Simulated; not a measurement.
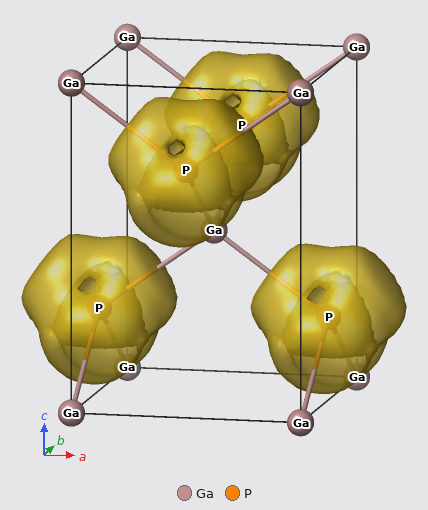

*GaP. Isosurface of the ELF at 0.7 (yellow), seen slightly off an axis. Core shells and regions of very low density are left out. Sticks mark near contacts.*

Space group I-4m2; changed on purpose from its base cell (mode 4 frozen in at +0.000 Å, strain +e along z and -e/2 along x and y -0.0233); PAW files of the earlier set (soft_1).

Computed with DFT LDA, scalar-relativistic, plane waves, PAW.

Core electrons are frozen (PAW), and the valence fields are smoothed inside the atomic spheres.

Where are the electrons localised?

At this value the surface marks out two regions on P in which the atom's valence shell and bonds are merged, counted in one cell of 4 atoms. Any copies at cell faces, edges or corners count once.

Values along the shortest contacts:
Ga–P (2.33 Å): the ELF peaks at about 0.90 in the valence shell of P, 0.9 Å from its nucleus, and is about 0.75 at the midpoint.

Metal or insulator at this level of theory?

It is gapped, with a Kohn–Sham gap of 1.1 eV on the k-point mesh, an upper bound to the gap of this method.

Run time: the LDA single point behind this (4 atoms in its input) needed 36 s of wall time on one thread of Arm Neoverse N1, with a peak memory of 0.36 GiB. Command: `dft run input.yaml --threads 1 --pin off --max-ram 2048MiB --backend cpu --events-out ev --progress --plain --runs-dir out`. The host was shared, and the program was a development build.
